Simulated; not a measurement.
# Magnetic order in a calculation of EuMg₂

EuMg₂, cubic, space group Fd3̄m (No. 227). Collinear spins, LDA+U. Red arrows stand for moments up, blue ones for moments down; the arrows' direction in space is only a way to draw them. Other atoms are drawn small. Thin lines mark a cell that repeats in the calculation.

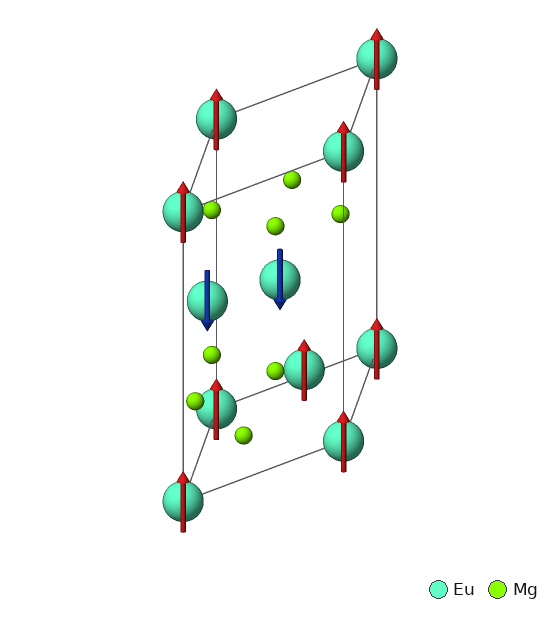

The Eu atoms carry 7.05 μB each, as the program attributes them to the atoms. Counted once each, as many moments point up as down, so the order is antiferromagnetic; the picture shows some atoms more than once. Seen from any one Eu atom, of the 4 Eu at 3.85 Å, 3 are parallel and 1 antiparallel; of the 12 Eu at 6.28 Å, 6 are parallel and 6 antiparallel. Whether this order is the lowest in energy takes runs of other orders to tell.

Measured cost: 2.7 min on 4 threads of Arm Neoverse V2, shared host (SCF, LDA+U, spin-polarised, EuMg2, 12 atoms, k-mesh 10×10×5, cutoff 420 eV).
